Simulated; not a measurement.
# Electron bands of YAl₃

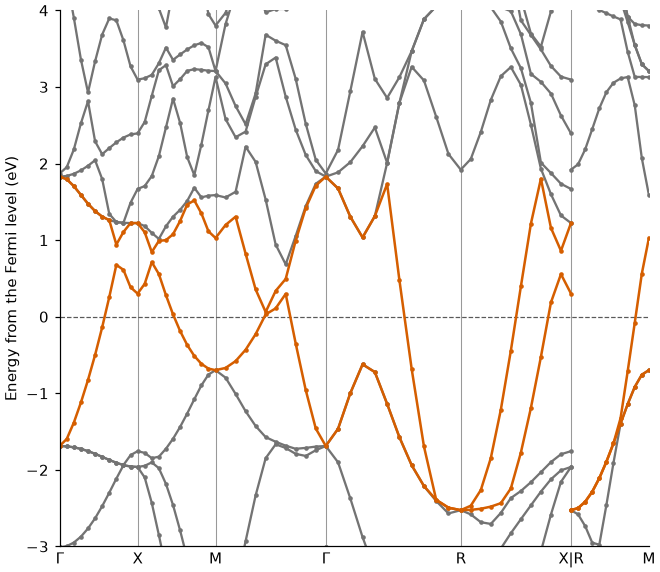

YAl₃ (space group Pm3̄m, No. 221), with a = 4.240 Å. The plot shows bands taken from an r²SCAN calculation by the program (a plane-wave cutoff of 500 eV and 10 × 10 × 10 k-points). Dots are the computed points. Zero is the Fermi level.

Two bands cross the Fermi level on these lines, so there is no gap. The lowest of them runs from −2.53 eV at R to 0.71 eV between X and M (about 18 % of the way from X). Another, higher up, runs from −2.53 eV at R to 1.83 eV at Γ. The structure is taken as given: this run doesn't tell whether it is the form that the compound takes at room conditions.

Cost of the run (SCF, bands and DOS, r2SCAN, YAl3, 4 atoms, k-mesh 10×10×10, cutoff 500 eV, dense mesh 14×14×14): 8.8 s of wall time on 4 threads of Arm Neoverse V1, shared host.
